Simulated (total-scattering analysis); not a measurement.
# Simulated diffraction from liquid ethylene glycol

Liquid ethylene glycol at 420 K, in a periodic box of 680 atoms; classical molecular dynamics, MMFF94 bonds, angles, torsions, charges and radii (Halgren, J. Comput. Chem. 17, 490 (1996)) in harmonic and 12-6 forms. The density is 1.11 g/cm³, the mean pressure 0.4 GPa at fixed volume. All curves are averages over 8.4 ps.

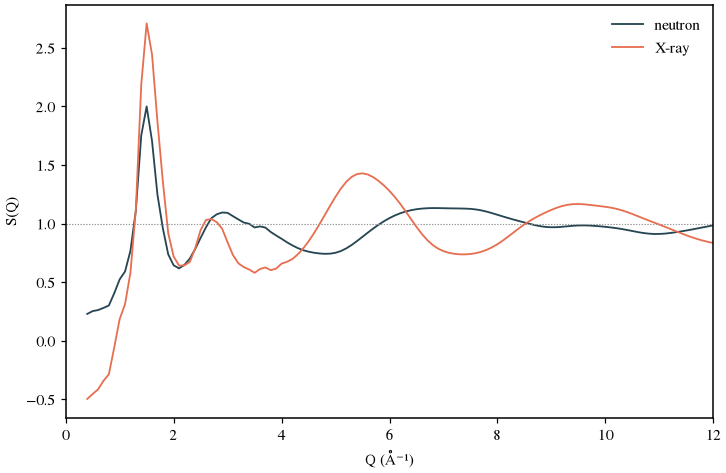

The X-ray curve is highest at Q = 1.52 Å⁻¹ (S ≈ 2.7), the neutron curve at 1.50 Å⁻¹ (S ≈ 2.0). The two differ because they weigh the pairs of atoms differently: C–O counts for 33 % with X-rays (at Q = 0, by the numbers of electrons) and 7 % with neutrons, H–H for 3 % and 38 %. For neutrons all hydrogen is taken as deuterium. The first clear peak of the X-ray curve, at 1.52 Å⁻¹, stands for a repeat length of 2π/Q = 4.13 Å. Beyond 6 Å⁻¹ the maxima of the X-ray curve follow one another every 4.59 Å⁻¹ or so. Such a ripple comes from one sharp distance of about 2π/4.59 = 1.4 Å: the nearest C–O pairs, 1.42 Å apart. S(Q) may fall below zero in this (Faber–Ziman) form, because a smooth part from the difference between the atoms, ⟨f²⟩ − ⟨f⟩², is taken off first.

| pair | share for X-rays at Q = 0 (%) | share for neutrons (%) |
| --- | --- | --- |
| H–H | 3.1 | 38.0 |
| C–O | 33.2 | 7.3 |
| C–H | 12.5 | 25.2 |
| O–O | 22.1 | 3.2 |
| O–H | 16.6 | 22.0 |
| C–C | 12.5 | 4.2 |

Measured cost: 2.5 min on 1 thread of Arm Neoverse V1, shared host (LAMMPS, dynamics of 48300 steps in all, H3CO, 680 atoms).

[The MMFF94 radii named for the starting cell were scaled by 0.96; in molecules described by MMFF94, hydrogen bound to N, O or S took a small fixed 12-6 site in their place.]
